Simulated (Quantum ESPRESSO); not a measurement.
# Aluminum: vibrational entropy S against temperature, fitted and tested on a withheld row

System: Aluminum, 1 Al in the cell, space group Fm-3m. Cell as run: a = 2.813, b = 2.813, c = 2.813 Å, angles 60.0, 60.0, 60.0°, 1 atoms. From the study “Aluminum (Fm-3m): electron-phonon coupling”.

Method: DFT LDA, scalar-relativistic, plane waves, PseudoDojo norm-conserving pseudopotentials (Quantum ESPRESSO 7.5). Settings shared by all rows: cutoff 44 Ry, 16×16×16 k-mesh, Marzari-Vanderbilt occupations, smearing width 0.02 Ry, 4×4×4 q-mesh, acoustic sum rule “crystal”, DOS mesh 20×20×20. These are harmonic frequencies at zero temperature: anharmonic shifts and linewidths and thermal expansion are left out.

Harmonic thermodynamic functions per atom, summed over the density of states scaled to three modes an atom; melting is ignored.

Results; the value marked ? is withheld:

| temperature (K) | vibrational entropy S (J/mol-atom/K) |
| --- | --- |
| 0 | 0.00 |
| 50 | 1.02 |
| 100 | 6.14 |
| 200 | 17.68 |
| 300 | 26.45 |
| 400 | ? |
| 500 | 38.45 |
| 600 | 42.87 |
| 700 | 46.64 |
| 800 | 49.91 |
| 900 | 52.82 |
| 1000 | 55.42 |

Choose a law, fit it, and give the withheld vibrational entropy S (temperature = 400 K).

**Law.** At high temperature the harmonic entropy is S = 3R [ln(T/θ₀) + 1] + b/T², with kθ₀ the geometric mean of ħω, so S − 3R ln T is a straight line in 1/T² (3R = 24.943 J/(mol K), T in K). Only rows from 300 K up are used. In symbols, S − 3R ln T = c0 + c1 (10⁴/T²), with vibrational entropy S in J/mol-atom/K.

**Fit.** Least squares on 7 rows: the means are 0.0338953 for 10⁴/T² and -116.63 for S − 3R ln T; the sums about the means are Sxx = 0.00758787 and Sxy = 0.0795169. So c1 = Sxy/Sxx = 10.4795 and c0 = -116.63 − c1 × 0.0338953 = -116.985.

```
temperature (K)    10⁴/T²  S − 3R ln T  computed     fit  computed − fit
            300   0.11111    -115.8217     26.45  26.451          -0.001
            500      0.04    -116.5635     38.45  38.448           0.002
            600  0.027778    -116.6912     42.87  42.867           0.003
            700  0.020408    -116.7662     46.64  46.635           0.005
            800  0.015625    -116.8269     49.91  49.916          -0.006
            900  0.012346    -116.8549     52.82  52.819           0.001
           1000      0.01    -116.8829     55.42  55.423          -0.003
```

The intercept is 3R (1 − ln θ₀), so θ₀ = exp(1 − c0/3R) = 296 K, or 206 cm⁻¹.

**Prediction.** At temperature = 400 K, 10⁴/T² = 0.0625, the fit gives S − 3R ln T = -116.3300, so the law predicts 33.117 J/mol-atom/K. The computed value is 33.12 J/mol-atom/K, within one unit of its last digit of the prediction. The row lies between fitted rows, so this is an interpolation.

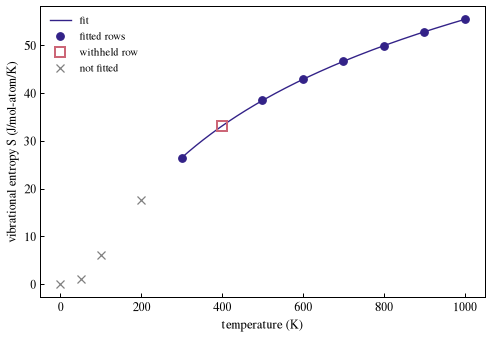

The rows, the fitted law and the withheld row.

Measured cost of this study's runs, whether or not they are used above (LDA, Al, 1 atom, k-mesh 16×16×16, cutoff 44 Ry, q-mesh 4×4×4), on shared hosts:

| program | run | hardware | wall time |
| --- | --- | --- | --- |
| Quantum ESPRESSO's ph.x | phonons by linear response | 4 MPI ranks of Intel Xeon at 2.50GHz (Skylake/Cascade Lake) | 20 min |
| Quantum ESPRESSO's matdyn.x | phonon density of states, Eliashberg function | 1 thread of Intel Xeon at 2.50GHz (Skylake/Cascade Lake) | 53 s |

Each time is that of one step. Some steps read the files of earlier runs, which need not all be listed here.

[Host names and launcher messages were left out of these logs when they were recorded.]

[Logs are printed without paths, hosts, clocks, repeated set-up lines and the standing remarks that a program may print on its own settings, such as how far it seeks lower states.]

[Hosts, paths, dates, database ids (printed as entryN), source tags and the programs' standing remarks are cut or masked in the printed files.]
